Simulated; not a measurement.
# Magnetic state of BaFeO3 from several starts, part 2 of 2

Aim: find out whether BaFeO3 carries moments, and which collinear order costs least.

Plane-wave spin-polarised DFT; first run at PBE with U = 4.5 eV on Fe d; each input names its own settings.

So far, largest site moment (μB): step 2 (start 1: ferro +) 3.65; step 3 (order 2, typed as antiferro q=(0,1/2,1/2) +−) 3.63.

The database entry behind the starting cell differs from later determinations by our own check (an axis about 1.3 % long against later determinations), so it need not match the best structure at ambient conditions.

## (4) Order 3, typed as antiferro q=(1/2,1/2,1/2) +− (continued)

Level of this step: PBE with U = 4.5 eV on Fe d; plane-wave spin-polarised DFT, collinear, default PAW files, self-consistent single point.

Site moment by atom:

| atom | site moment (μB) |
| --- | --- |
| Ba1 | 0.00 |
| Ba2 | 0.00 |
| Fe3 | 3.65 |
| Fe4 | -3.65 |
| O5 | 0.00 |
| O6 | 0.00 |
| O7 | 0.00 |
| O8 | 0.00 |
| O9 | 0.00 |
| O10 | 0.00 |

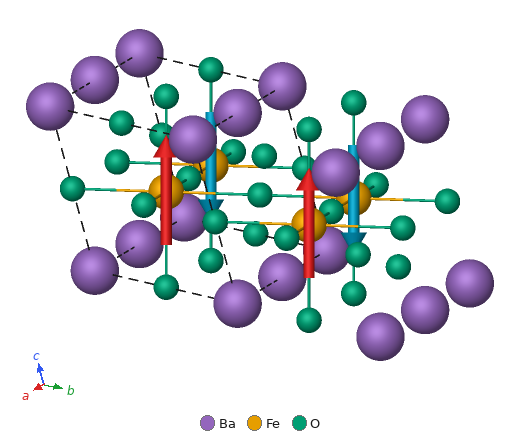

Site moment as arrows, the longest 3.65 μB. Up and down stand for the sign. Arrows give size and sign along the axis of quantisation, drawn up and down the page. The two directions have two colours. 1×2×1 cells are drawn. Some periodic images of atoms are drawn too.

The run ends antiferromagnetic, with moments up to 3.65 μB, 32.7 meV an atom above the first run in free energy.

## (5) Start 4: antiferro q=(0,0,1/2) +−

The density is converged from the given moments; the state reached depends on that start.

The shells start from the occupation matrices of the lowest run so far, in the hope that the orders share one orbital state.

This order needs a doubled cell of 10 atoms.

This run holds the same structure in another cell (a 8.040 → 4.020 Å, b 5.685 → 4.020 Å, c 5.685 → 8.040 Å, α 60.0 → 90.0°, β 45.0 → 90.0°, γ 45.0 → 90.0°).

input.yaml reads:

```yaml
crystal:
  lattice:
    - [4.02, 0.0, 0.0]
    - [0.0, 4.02, 0.0]
    - [0.0, 0.0, 8.04]
  atoms:
    - { symbol: Ba, position: [0.0, 0.0, 0.0] }
    - { symbol: Ba, position: [0.0, 0.0, 0.5] }
    - { symbol: Fe, position: [0.5, 0.5, 0.25], spin: 4.0 }
    - { symbol: Fe, position: [0.5, 0.5, 0.75], spin: -4.0 }
    - { symbol: O, position: [0.5, 0.5, 0.0] }
    - { symbol: O, position: [0.5, 0.5, 0.5] }
    - { symbol: O, position: [0.0, 0.5, 0.25] }
    - { symbol: O, position: [0.0, 0.5, 0.75] }
    - { symbol: O, position: [0.5, 0.0, 0.25] }
    - { symbol: O, position: [0.5, 0.0, 0.75] }
magnetization:
  spin_polarized: true
kpoints:
  mp_grid: { grid: [8, 8, 4] }
hamiltonian:
  xc: pbe
  hubbard:
    occupation_matrices:
      a1_more:
        matrix:
          - [0.9215, 0.0, 0.0, 0.0, 0.0]
          - [0.0, 0.9974, 0.0, 0.0, 0.0]
          - [0.0, 0.0, 0.9974, 0.0, 0.0]
          - [0.0, 0.0, 0.0, 0.9215, 0.0]
          - [0.0, 0.0, 0.0, 0.0, 0.9974]
      a1_less:
        matrix:
          - [0.2697, 0.0, 0.0, 0.0, 0.0]
          - [0.0, 0.1571, 0.0, 0.0, 0.0]
          - [0.0, 0.0, 0.1571, 0.0, 0.0]
          - [0.0, 0.0, 0.0, 0.2697, 0.0]
          - [0.0, 0.0, 0.0, 0.0, 0.1571]
    sites:
      - { site: 2, l: d, u_eff: 4.5, starting_ns: [{ spin: up, occupation_matrix: a1_more }, { spin: down, occupation_matrix: a1_less }] }
      - { site: 3, l: d, u_eff: 4.5, starting_ns: [{ spin: up, occupation_matrix: a1_less }, { spin: down, occupation_matrix: a1_more }] }
scf:
  occupations: { method: fermi_dirac, width: 0.1 }
  lower_state_search: "off"
checkpoint:
  write: ground.run
  compress: false
  write_wavefunctions: false
  write_every: 100000
```

Command:

```console
> dft run input.yaml --threads 4 --pin off --max-ram 8192MiB --backend cpu --events-out ev --progress --plain --runs-dir out
```

Numbers of over 12 decimals in the logs are rounded to 6 here.

Output:

```text
[...]
Crystal: 10 atoms, lattice volume = 129.930 Å³
Basis set: ecut = 420 eV, 2547 PW (Γ)
Bands: 58, of which v1, the nominal top of the filled ones, is band 44 counted from 1 (43 counted from 0)
Symmetry: 16 space group operations
[...]
k-points: 45 of 256
[...]
Starting moments: Σ|m| = 8 μB on 2 of 10 sites
[...]
Free energy (F): -24263.565505 eV
[...]
Internal energy: -24263.413855 eV  (E = F + TS)
E sigma→0 (E₀):  -24263.489680 eV
Entropy (-TS):   -0.151650 eV (-15.165 meV/atom)
Fermi energy:    9.866991 eV
[...]
--- Specified on-site occupations, and those of the state reported ---
  electrons in the specified blocks: 11.6918 specified, 11.7267 found
[...]
Occupation matrices written to <dir>
[key lines of the parts left out:]
SCF converged after 16 iterations
Magnetization: 0.0000 μB (44.0000 up, 44.0000 down)
```

Wall time 19 s (4 threads of Arm Neoverse N1, shared host); peak memory 0.87 GiB.

The run ends antiferromagnetic, with moments up to 3.63 μB, 11.0 meV an atom above the first run in free energy.

## (6) The states side by side

Lowest of the starts tried; no proof of the ground state. Ranking, by row:

| typed order | final state | order kept | energy over the lowest (meV an atom) | energy (meV a magnetic atom) | largest moment (μB) | net moment (μB a cell) | atoms |
| --- | --- | --- | --- | --- | --- | --- | --- |
| ferro + | ferromagnetic | yes | 0 | 0 | 3.652 | 4.197 | 5 |
| antiferro q=(0,0,1/2) +- | antiferromagnetic | yes | 11.01 | 55.07 | 3.629 | 0 | 10 |
| antiferro q=(0,1/2,1/2) +- | antiferromagnetic | yes | 19.38 | 96.87 | 3.628 | 0 | 10 |
| antiferro q=(1/2,1/2,1/2) +- | antiferromagnetic | yes | 32.68 | 163.4 | 3.655 | 0 | 10 |

## (7) Check by the couplings

Couplings from a run on the lowest state (constrained moments), the nearest shells, then any above a tenth of the largest J:

| pair | distance (Å) | mean J (meV) | range within the shell (meV) |
| --- | --- | --- | --- |
| Fe–Fe | 4.02 | 16.4 | 0 |
| Fe–Fe | 5.69 | -0.794 | 0 |
| Fe–Fe | 6.96 | 0.0187 | 0 |
| Fe–Fe | 8.04 | 0.143 | 0 |
| Fe–Fe | 8.99 | -0.0148 | 0 |

With E = −Σ J e·e over ordered pairs, summed pair by pair out to 9.85 Å, the orders cost (meV a magnetic atom):

| typed order | self-consistent | from the couplings |
| --- | --- | --- |
| ferro + | 0.0 | 0.0 |
| antiferro q=(0,0,1/2) +- | 55.1 | 53.7 |
| antiferro q=(0,1/2,1/2) +- | 96.9 | 118.9 |
| antiferro q=(1/2,1/2,1/2) +- | 163.4 | 197.0 |

## (8) Results

```
lowest state found                : ferromagnetic (typed ferro +)
largest site moment in that state : 3.65 μB
net moment a cell in that state   : 4.2 μB
next state                        : antiferromagnetic, 55.1 meV a magnetic atom higher
```

**Reading.** Of the runs that finished, the ferromagnetic state from the start «ferro +» lies lowest, with moments up to 3.65 μB, 55 meV a magnetic atom below the next, an antiferromagnetic state. The moments on Fe change by no more than 1 % between the orders, so they keep their size. The couplings rank the orders as the self-consistent runs do; the largest miss is 33.6 meV, on an order at 163 meV.

To bear in mind: Only free energies at a smearing of 0.1 eV are compared; with states at the Fermi level the differences shift at zero width. Only 4 distinct collinear end states were compared; further patterns, canted and longer-period orders are not in the ranking. The cell is a database entry; whether it is the phase that this substance takes at low temperature was not checked, so the results belong to this structure alone. This state has no gap, for one spin at least. Whether the real crystal is a metal was not checked: correlation or a distortion that this level or cell lacks can open a gap in such compounds, and a U can create order in a metal.

[Logs and program files are shortened in this print: banners, set-up blocks, solver, clock and traceback lines can be left out without a mark of their own.]

[Logs are printed without paths, hosts, clocks, repeated set-up lines and the standing remarks that a program may print on its own settings, such as how far it seeks lower states.]

[Hosts, paths, dates, database ids (printed as entryN), source tags and the programs' standing remarks are cut or masked in the printed files.]

[Where a cell is said to come from a database of computed structures, the database is the Materials Project.]
